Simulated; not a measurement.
# 288-atom supercell of wurtzite AlN, part 2 of 2

unnamed code, PAW. The steps go on from the part before.

## (3) HSE06 single point

The input, in.yaml:

```yaml
crystal:
  lattice:
    - [12.443471, 0.000000, 0.000000]
    - [0.000000, 16.190121, 0.000000]
    - [0.000000, 0.000000, 14.955929]
  atoms:
    - { symbol: Al, position: [0.125000, 0.055529, 0.165687] }
    - { symbol: Al, position: [0.125000, 0.055529, 0.499020] }
    - { symbol: Al, position: [0.125000, 0.055529, 0.832353] }
    - { symbol: Al, position: [0.000000, 0.222196, 0.165687] }
    # ... 284 atom lines left out here ...
kpoints:
  mp_grid: { grid: [1, 1, 1] }
hamiltonian:
  xc: hse06
scf:
  occupations: { method: fermi_dirac, width: 0.01 }
output:
  forces: true
  eigenvalues: true
  populations: true
  eigenstates: { kpoints: [[0, 0, 0]], e_range: [-6.0, 6.0], localisation: true }
```

Standard output:

```text
Pseudopotentials: kind: paw
Functional definition: HSE06
  parameter a = 0.25
  parameter omega = 0.11/bohr
  exchange = pbe_x - a*pbe_x_sr(omega) + a*exact_x_sr(omega)
  correlation = pbe_c
Crystal: 288 atoms, lattice volume = 3013.041 Å³
Basis set: ecut = 420 eV, 58939 PW (Γ), exchange–correlation on 180×240×200 points (8 copies of the dense FFT grid, shifted against one another)
Bands: 864, of which v1, the nominal top of the filled ones, is band 576 counted from 1 (575 counted from 0)
Symmetry: 288 space group operations
Space group: Cmc21 (ITA 36), of the structure as read, at distance tolerance 1.4e-4 Å
k-points: 1
Non-local potential: Al, projectors of the file, l = 0: 2, l = 1: 2, l = 2: 1
Non-local potential: N, projectors of the file, l = 0: 2, l = 1: 2, l = 2: 1
PAW form: soft (Blöchl's): semilocal exchange-correlation on the pseudo side does not see the compensation charge
PAW frozen core: Al, regenerated for the run's functional, and the local potential with it (the file was generated under x = pbe(κ = 0.804, μ = 0.2195149727645171), c = pbe(β = 0.06672455060314922))
PAW frozen core: N, regenerated for the run's functional, and the local potential with it (the file was generated under x = pbe(κ = 0.804, μ = 0.2195149727645171), c = pbe(β = 0.06672455060314922))
PAW one-centre angular grid: Al, 110 points (default); XC on 64 Gauss nodes
PAW one-centre angular grid: N, 110 points (default); XC on 64 Gauss nodes
Initial density: superposition of atomic densities (neutral atoms: chi_scale 0, normalization atom), corrected by the library's trained network
Initial wavefunctions: pseudopotential atomic-orbital guess
Functional: x = pbe(κ = 0.804, μ = 0.2195149727645171), c = pbe(β = 0.06672455060314922), warm-up for x = pbe(κ = 0.804, μ = 0.2195149727645171) + 0.25 (exact − pbe) at short range (hse, ω = 0.20786987370883472 Å⁻¹), c = pbe(β = 0.06672455060314922); HSE06 as pw.x's `hse` composes it (authors' and Libxc's form: `xc: wpbeh`)
SCF iter   1: F=—  HF=-133090.331814 eV  |F-HF|=—  |Δ(HF+E_count)|=         —  Δρ=1.06e-3  dr2=1.72e-2  ethr=1.77e-3  ⟨swp⟩=20.0  Hψ=5105  notcnv=3
preconditioner: auto → none  [insulator: Δε(μ)=4.174 eV  Ē_g=13.129 eV  σ=0.010 eV  W_gap=1.00  n_scr=636 (ndim 8)  ℏωp=23.0 eV  f_vac=0.000  D(μ)=0.00/eV (n_scr^D=0)]
SCF iter   2: F=—  HF=-133090.392426 eV  |F-HF|=—  |Δ(HF+E_count)|=   6.06e-2  Δρ=5.19e-4  dr2=3.42e-3  ethr=1.49e-6  ⟨swp⟩=20.0  Hψ=4441  notcnv=3  defer=4
SCF iter   3: F=-133090.397458 eV  HF=-133090.396101 eV  |F-HF|=1.36e-3  |Δ(HF+E_count)|=   3.68e-3  Δρ=2.15e-4  dr2=4.08e-4  ethr=2.97e-7  ⟨swp⟩=5.0  Hψ=1501  notcnv=0  defer=4
SCF 1 stopped early in 3 iterations: F = -133090.397458 eV  dr2 = 4.08e-4
Initial density: handed on by an earlier stage of this run
Initial wavefunctions: those handed on with the density
Functional: x = pbe(κ = 0.804, μ = 0.2195149727645171) + 0.25 (exact − pbe) at short range (hse, ω = 0.20786987370883472 Å⁻¹), c = pbe(β = 0.06672455060314922); HSE06 as pw.x's `hse` composes it (authors' and Libxc's form: `xc: wpbeh`)
Exchange kernel: α = 0.2500, screened, ω = 0.2079 Å⁻¹, Wigner–Seitz truncation, v(0) = 1017.3500 eV·Å³, q-mesh 1×1×1, nearest image of the exchange supercell L = 12.44 Å, pair-density grid 72×96×90, without the augmentation charges, whose exchange is taken in its separable form (sized by the pseudopotential files, 81×120×100 at the most), smooth part of the exact exchange by density-matrix convolu [...]
Frozen-core exchange: fock
SCF iter   1: F=—  HF=-133157.589916 eV  |F-HF|=—  |Δ(HF+E_count)|=         —  Δρ=6.32e-3  dr2=5.63e-1  ethr=3.55e-7  ⟨swp⟩=14.0  Hψ=5731  notcnv=0
preconditioner: auto → none  [insulator: Δε(μ)=5.492 eV  Ē_g=15.121 eV  σ=0.010 eV  W_gap=1.00  n_scr=636 (ndim 8)  ℏωp=23.0 eV  f_vac=0.000  D(μ)=0.00/eV (n_scr^D=0)]
SCF iter   2: F=—  HF=-133157.384841 eV  |F-HF|=—  |Δ(HF+E_count)|=   2.05e-1  Δρ=2.83e-3  dr2=1.58e-1  ethr=3.55e-7  ⟨swp⟩=4.0  Hψ=3108  notcnv=0
SCF iter   3: F=—  HF=-133157.334854 eV  |F-HF|=—  |Δ(HF+E_count)|=   5.00e-2  Δρ=1.37e-4  dr2=3.41e-2  ethr=3.55e-7  ⟨swp⟩=5.0  Hψ=2977  notcnv=0
SCF iter   4: F=—  HF=-133157.699649 eV  |F-HF|=—  |Δ(HF+E_count)|=   3.65e-1  Δρ=5.18e-4  dr2=6.72e-3  ethr=3.87e-8  ⟨swp⟩=8.0  Hψ=4222  notcnv=0
iter 5 solved again at ethr=8.06e-10 eV; its pass at ethr=3.87e-8 eV (dr2=9.29e-6 eV) is discarded
SCF iter   5: F=—  HF=-133157.698003 eV  |F-HF|=—  |Δ(HF+E_count)|=   1.65e-3  Δρ=2.84e-5  dr2=4.55e-4  ethr=8.06e-10  ⟨swp⟩=6.0  Hψ=4533  notcnv=0
SCF iter   6: F=—  HF=-133157.701946 eV  |F-HF|=—  |Δ(HF+E_count)|=   3.94e-3  Δρ=7.02e-5  dr2=1.90e-4  ethr=7.75e-10  ⟨swp⟩=9.0  Hψ=3890  notcnv=0
SCF iter   7: F=-133157.701893 eV  HF=-133157.701895 eV  |F-HF|=2.20e-6  |Δ(HF+E_count)|=   5.11e-5  Δρ=1.02e-5  dr2=1.06e-5  ethr=7.75e-10  ⟨swp⟩=4.0  Hψ=2539  notcnv=0
SCF 2 stopped early in 7 iterations: F = -133157.701893 eV  dr2 = 1.06e-5
  Residual-converged pass: ⟨swp⟩=3.0  Hψ=1636  notcnv=0  max |occ|·‖R‖ = 6.6e-6 eV (tolerance 6.7e-6 eV)  dr2=1.06e-5  dr2_onsite=1.50e-7  max |Δocc| = 0.0e0
[... from here the SCF cycle lines were not kept, up to the last twenty ...]
hybrid outer 1: dexx = +4.034e-1 eV, tail = 2.29e-4 eV
SCF iter   1: F=—  HF=-133157.700329 eV  |F-HF|=—  |Δ(HF+E_count)|=         —  Δρ=9.66e-6  dr2=8.37e-7  ethr=9.93e-8  ⟨swp⟩=18.0  Hψ=2367  notcnv=0
preconditioner: auto → none  [insulator: Δε(μ)=5.541 eV  Ē_g=15.133 eV  σ=0.010 eV  W_gap=1.00  n_scr=636 (ndim 8)  ℏωp=23.0 eV  f_vac=0.000  D(μ)=0.00/eV (n_scr^D=0)]
SCF iter   2: F=—  HF=-133157.700333 eV  |F-HF|=—  |Δ(HF+E_count)|=   4.19e-6  Δρ=6.30e-6  dr2=2.82e-7  ethr=6.16e-11  ⟨swp⟩=12.0  Hψ=3376  notcnv=0  defer=1
SCF iter   3: F=-133157.700333 eV  HF=-133157.700333 eV  |F-HF|=1.08e-7  |Δ(HF+E_count)|=   3.22e-7  Δρ=3.03e-6  dr2=5.23e-8  ethr=2.23e-11  ⟨swp⟩=4.0  Hψ=1455  notcnv=0  defer=1
SCF 3 converged in 3 iterations: F = -133157.700333 eV  dr2 = 5.23e-8
  Residual-converged pass: ⟨swp⟩=2.0  Hψ=1440  notcnv=0  max |occ|·‖R‖ = 5.1e-6 eV (tolerance 5.3e-6 eV)  dr2=5.27e-8  dr2_onsite=7.03e-9  max |Δocc| = 0.0e0
hybrid outer 2: dexx = +1.375e-6 eV, tail = 1.35e-7 eV, Δε = 1.01e-3 eV (about 2.95e-5 eV left of the loop's levels), ΔF = 3.64e-4 eV/Å (tail 9.59e-5)
NSCF: frozen V_eff on 1 k-points
hybrid SCF converged: 2 outer / 10 inner (+3 warm-up), last move |dexx| = 1.38e-6 eV, tail = 1.35e-7 eV
Stability not checked: this state was not tested for a lower state beside it, because the functional holds exact exchange (a hybrid, or Hartree-Fock), whose exchange loop this test does not read (fock_operator; see scf.lower_state_search)
Free energy (F): -133157.700334 eV
Harris-Foulkes:  -133157.700334 eV  (|F-HF|=1.08e-7)
Internal energy: -133157.700334 eV  (E = F + TS)
E sigma→0 (E₀):  -133157.700334 eV
Fermi energy:    8.995705 eV
--- Per-component energies (eV) ---
  E_band       = 553.717872
  E_kinetic    = 23033.801550
  E_local      = -32235.728372  (includes V_loc(G=0)·N_el)
  E_nonlocal   = 7802.209077
  E_hartree    = 11259.685978
  E_xc         = -11894.514336
  E_vxc        = -12519.494831  (∫ρ·V_xc dr)
  E_exx        = -2581.651532  (= α·E_x^exact, valence–valence)
  E_paw        = -85946.761450  (= ΣΔE_a)
  E_vpaw       = -2883.162417  (= ΣTr[D̂ρ^β])
  E_aug_tail   = 0.013894  (compensation charges beyond the density's cutoff)
  E_ewald      = -42585.107865
  E_core_change = -9.647242  (= ΣΔE_core)
  E_smearing   = -0.000000  (= −TS)
  E_closure    = -0.000035  (closes the sum)
  Σ components = -133157.700334   (vs F -133157.700334, Δ=0.00e0)
--- Forces (eV/Å), atoms counted from 1 ---
  atom   1  Al     0.00000000     0.01135941    -0.00205592
  atom   2  Al     0.00000000     0.01135941    -0.00205592
[... 177 atoms left out ...]
  atom 180  N      0.00000000    -0.01366684     0.00205873
[... 28 atoms left out ...]
  atom 209  N     -0.00000000    -0.01366684     0.00205873
[... 15 atoms left out ...]
  atom 225  N     -0.00000000     0.01366684     0.00205873
[... 6 atoms left out ...]
  atom 232  N      0.00000000     0.01366684     0.00205873
  atom 233  N      0.00000000     0.01366684     0.00205873
[... 1 atom left out ...]
  atom 235  N     -0.00000000     0.01366684     0.00205873
  atom 236  N     -0.00000000     0.01366684     0.00205873
[... 3 atoms left out ...]
  atom 240  N     -0.00000000     0.01366684     0.00205873
[... 48 atoms left out ...]
  max |Σ_I F_I| component: 4.04e-4 eV/Å
--- Band table (eV) ---
  k-point 0: bands = [... 564 lower levels ..., "5.7925", "5.7990", "5.7990", "5.8926", "5.8926", "5.8985", "5.8985", "5.9801", "5.9853", "6.0370", "6.0370", "6.2254", "11.7660", "12.4980", "12.4980", "12.7175", "12.7175", "12.7710", "12.7710", "12.7710", "12.7710", "12.7710", "12.7710", "12.7710", ... 276 higher levels ...]
--- Löwdin populations: 288 sites ---
  site symbol       q [e]
     0     Al      1.8663
     1     Al      1.8663
[... 286 atoms left out ...]
  spilling = 0.008747 (of n_electrons = 1152.000000)
```

Wall time 5.3 min (1 × data-centre GPU with 8 threads, shared host); peak host memory 14 GiB.

At the Γ point alone the filled levels end at 6.225 eV and the empty ones begin at 11.766 eV, a spacing of 5.54 eV.

The states next to the gap (eigenstates.tsv), from the top filled level:

| level (eV) | spin | filling | atoms sharing it | main element | its share | largest atom |
| --- | --- | --- | --- | --- | --- | --- |
| -0.33 | both | 2.00 | 125.9 | N | 0.86 | – |
| -0.33 | both | 2.00 | 125.9 | N | 0.86 | – |
| -0.25 | both | 2.00 | 186.3 | N | 0.87 | – |
| -0.24 | both | 2.00 | 186.2 | N | 0.87 | – |
| -0.19 | both | 2.00 | 152.7 | N | 0.87 | – |
| -0.19 | both | 2.00 | 152.7 | N | 0.87 | – |
| 0.00 | both | 2.00 | 184.3 | N | 0.88 | – |
| 5.54 | both | 0.00 | 285.3 | N | 0.55 | – |

The largest force by HSE06 is only 0.01 eV/Å (on N180), so the positions lie close to this level's own in this cell.

## (4) r²SCAN single point

Changes to in.yaml since step 3:

```diff
@@ -14,3 +14,3 @@
 hamiltonian:
-  xc: hse06
+  xc: r2scan
 scf:
```

Standard output:

```text
[... 1 set-up line as earlier in the session ...]
Functional definition: r2SCAN
  parameter k0 = 0.174
  parameter k1 = 0.065
  parameter a1 = 4.9479
  exchange = r2scan_x(k0 = k0, k1 = k1, a1 = a1)
  correlation = r2scan_c
Crystal: 288 atoms, lattice volume = 3013.041 Å³
Basis set: ecut = 500 eV, 76453 PW (Γ), exchange–correlation on 384×480×480 points (64 copies of the dense FFT grid, shifted against one another)
Bands: 864, of which v1, the nominal top of the filled ones, is band 576 counted from 1 (575 counted from 0)
[... 2 set-up lines as earlier in the session ...]
k-points: 1
[... 3 set-up lines as earlier in the session ...]
PAW frozen core: Al, regenerated for the run's functional (the file was generated under x = pbe(κ = 0.804, μ = 0.2195149727645171), c = pbe(β = 0.06672455060314922))
PAW frozen core: N, regenerated for the run's functional (the file was generated under x = pbe(κ = 0.804, μ = 0.2195149727645171), c = pbe(β = 0.06672455060314922))
PAW one-centre angular grid: Al, 302 points (default); XC on 160 Gauss nodes
PAW one-centre angular grid: N, 302 points (default); XC on 160 Gauss nodes
[... 2 set-up lines as earlier in the session ...]
Functional: x = r2scan, c = r2scan; τ floored in thin density (d = 2e-4 eV/Å³)
SCF iter   1: F=—  HF=-133690.887815 eV  |F-HF|=—  |Δ(HF+E_count)|=         —  Δρ=6.83e-3  dr2=1.42e0  dr2_τ=2.24e1  ethr=1.77e-3  ⟨swp⟩=6.0  Hψ=3942  notcnv=0  defer=99
preconditioner: auto → Resta (q_TF=auto, 2.324 Å⁻¹)  ε∞=3.6  [insulator: Δε(μ)=4.725 eV  Ē_g=14.191 eV  σ=0.010 eV  W_gap=1.00  n_scr=636 (ndim 8)  ℏωp=23.0 eV  f_vac=0.000  D(μ)=0.00/eV (n_scr^D=0)  ε∞_Penn≈3.6]
SCF iter   2: F=—  HF=-133701.126821 eV  |F-HF|=—  |Δ(HF+E_count)|=    1.02e1  Δρ=5.02e-3  dr2=5.72e-1  dr2_τ=1.47e-2  ethr=1.23e-4  ⟨swp⟩=3.0  Hψ=1580  notcnv=0  defer=283
SCF iter   3: F=—  HF=-133701.038524 eV  |F-HF|=—  |Δ(HF+E_count)|=   8.83e-2  Δρ=1.11e-3  dr2=3.27e-2  dr2_τ=2.13e-3  ethr=4.97e-5  ⟨swp⟩=3.0  Hψ=1019  notcnv=0  defer=283
SCF iter   4: F=—  HF=-133701.037692 eV  |F-HF|=—  |Δ(HF+E_count)|=   8.32e-4  Δρ=3.05e-4  dr2=3.42e-3  dr2_τ=2.51e-4  ethr=2.84e-6  ⟨swp⟩=2.0  Hψ=1161  notcnv=0  defer=283
SCF iter   5: F=—  HF=-133701.038053 eV  |F-HF|=—  |Δ(HF+E_count)|=   3.61e-4  Δρ=6.68e-5  dr2=9.77e-5  dr2_τ=1.30e-5  ethr=2.97e-7  ⟨swp⟩=2.0  Hψ=1156  notcnv=0  defer=283
SCF iter   6: F=—  HF=-133701.037709 eV  |F-HF|=—  |Δ(HF+E_count)|=   3.44e-4  Δρ=1.36e-5  dr2=3.75e-6  dr2_τ=2.31e-7  ethr=8.48e-9  ⟨swp⟩=2.0  Hψ=1157  notcnv=0  defer=283
SCF iter   7: F=-133701.037710 eV  HF=-133701.037710 eV  |F-HF|=2.44e-8  |Δ(HF+E_count)|=   1.10e-6  Δρ=1.63e-6  dr2=5.32e-8  dr2_τ=3.34e-9  ethr=8.68e-12  ⟨swp⟩=18.0  Hψ=6991  notcnv=0
SCF 1 converged in 7 iterations: F = -133701.037710 eV  dr2 = 5.32e-8
NSCF: frozen V_eff on 1 k-points
SCF converged after 7 iterations
Free energy (F): -133701.037710 eV
Harris-Foulkes:  -133701.037710 eV  (|F-HF|=2.44e-8)
Internal energy: -133701.037710 eV  (E = F + TS)
E sigma→0 (E₀):  -133701.037710 eV
Fermi energy:    9.291196 eV
--- Per-component energies (eV) ---
  E_band       = 1616.956527
  E_kinetic    = 23106.112925
  E_local      = -32385.635989  (includes V_loc(G=0)·N_el)
  E_nonlocal   = 7803.808298
  E_hartree    = 11355.217545
  E_xc         = -14232.666492
  E_vxc        = -17157.132095  (∫ρ·V_xc dr)
  E_paw        = -86749.856013  (= ΣΔE_a)
  E_vpaw       = -3382.211008  (= ΣTr[D̂ρ^β])
  E_aug_tail   = 0.002740  (compensation charges beyond the density's cutoff)
  E_vtau       = 921.553156  (kinetic-family band-sum trace: ∫τ·v_τ [+ j·A + Jᵃ·Aᵃ] dr)
  E_ewald      = -42585.107865
  E_core_change = -12.912859  (= ΣΔE_core)
  E_smearing   = -0.000000  (= −TS)
  E_closure    = -0.000000  (closes the sum)
  Σ components = -133701.037710   (vs F -133701.037710, Δ=0.00e0)
--- Forces (eV/Å), atoms counted from 1 ---
  atom   1  Al     0.00000000     0.01129915     0.00655111
  atom   2  Al     0.00000000     0.01129915     0.00655111
[... 145 atoms left out ...]
  atom 148  N      0.00000000    -0.01360920    -0.00658398
  atom 149  N      0.00000000    -0.01360920    -0.00658398
  atom 150  N      0.00000000    -0.01360920    -0.00658398
[... 4 atoms left out ...]
  atom 155  N      0.00000000    -0.01360920    -0.00658398
[... 18 atoms left out ...]
  atom 174  N      0.00000000    -0.01360920    -0.00658398
[... 27 atoms left out ...]
  atom 202  N      0.00000000    -0.01360920    -0.00658398
  atom 203  N      0.00000000    -0.01360920    -0.00658398
  atom 204  N      0.00000000    -0.01360920    -0.00658398
[... 84 atoms left out ...]
  max |Σ_I F_I| component: 4.73e-3 eV/Å
--- Band table (eV) ---
  k-point 0: bands = [... 564 lower levels ..., "6.4701", "6.4823", "6.4823", "6.5697", "6.5697", "6.5761", "6.5761", "6.6439", "6.6549", "6.7049", "6.7049", "6.8813", "11.7011", "12.4946", "12.4946", "12.7177", "12.7177", "12.7608", "12.7608", "12.7608", "12.7608", "12.7608", "12.7608", "12.7608", ... 276 higher levels ...]
--- Löwdin populations: 288 sites ---
  site symbol       q [e]
     0     Al      1.8497
     1     Al      1.8497
[... 286 atoms left out ...]
  spilling = 0.008800 (of n_electrons = 1152.000000)
```

Run time: 17 s. Hardware: 1 × data-centre GPU with 8 threads, shared host; peak host memory 7.1 GiB.

Spacing of the frontier levels at the Γ point alone: 4.82 eV (6.881 to 11.701 eV).

The states next to the gap (eigenstates.tsv), from the top filled level:

| level (eV) | spin | filling | atoms sharing it | main element | its share | largest atom |
| --- | --- | --- | --- | --- | --- | --- |
| -0.31 | both | 2.00 | 125.6 | N | 0.87 | – |
| -0.31 | both | 2.00 | 125.6 | N | 0.87 | – |
| -0.24 | both | 2.00 | 186.0 | N | 0.87 | – |
| -0.23 | both | 2.00 | 185.8 | N | 0.87 | – |
| -0.18 | both | 2.00 | 125.9 | N | 0.87 | – |
| -0.18 | both | 2.00 | 125.9 | N | 0.87 | – |
| 0.00 | both | 2.00 | 183.9 | N | 0.88 | – |
| 4.82 | both | 0.00 | 285.5 | N | 0.55 | – |

The largest force by r²SCAN is only 0.02 eV/Å (on N146), so the positions lie close to this level's own in this cell.

## (5) What came out

The summary covers parts 1 to 2. Changes of volume or cell count from the first structure of part 1.

```
             level           time   k points  top filled to lowest empty (eV)  energy (eV/atom)  pressure (GPa)
PBEsol, relaxation     12 s (GPU)  (½, ½, ½)                             5.66         -452.9823            0.00
             HSE06  5.3 min (GPU)          Γ                             5.54         -462.3531               -
            r²SCAN     17 s (GPU)          Γ                             4.82         -464.2397               -
```

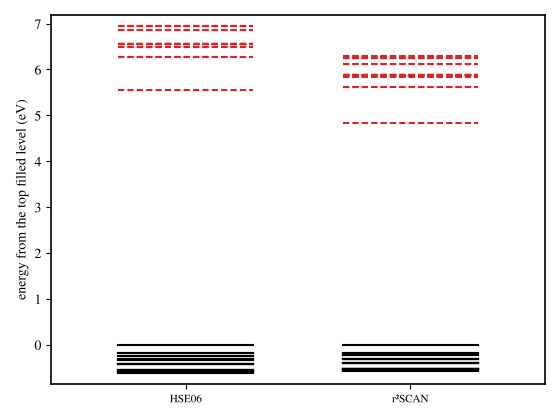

Levels near the gap by HSE06, r²SCAN: filled black, empty red and dashed.

```
     quantity                                                                         value
   relaxation                                              3 recorded steps, 0.00 eV gained
largest shift                                                                        0.00 Å
 relaxed cell  a = 12.443 Å, b = 16.190 Å, c = 14.956 Å, α = 90.00°, β = 90.00°, γ = 90.00°
```

The atoms kept their fractional positions, and energy and volume hardly changed. At the same k points, r²SCAN gives a spacing 0.72 eV smaller than the 5.54 eV of HSE06. Rows on different k points differ by sampling as well as by level. A measured gap of Al144N144 is 6.034 eV (an exciton energy, a little under the gap; 10 K; quoted in “Self-assembly of well-separated AlN nanowires directly on sputtered metallic TiN films”, 2019, arxiv:1910.07391); the HSE06 5.54 eV misses it by -8.2 %. 2 values of this kind are on record (6.034 to 6.0343 eV); this one was drawn at random. Other levels miss it by -20 % (r²SCAN). The calculated gaps hold no lattice vibrations or excitons. The HSE06 single point took about 19 times as long as the r²SCAN one on the same kind of device. With one k point the spacing samples only the states that fold onto it, so it can exceed the gap over the zone.
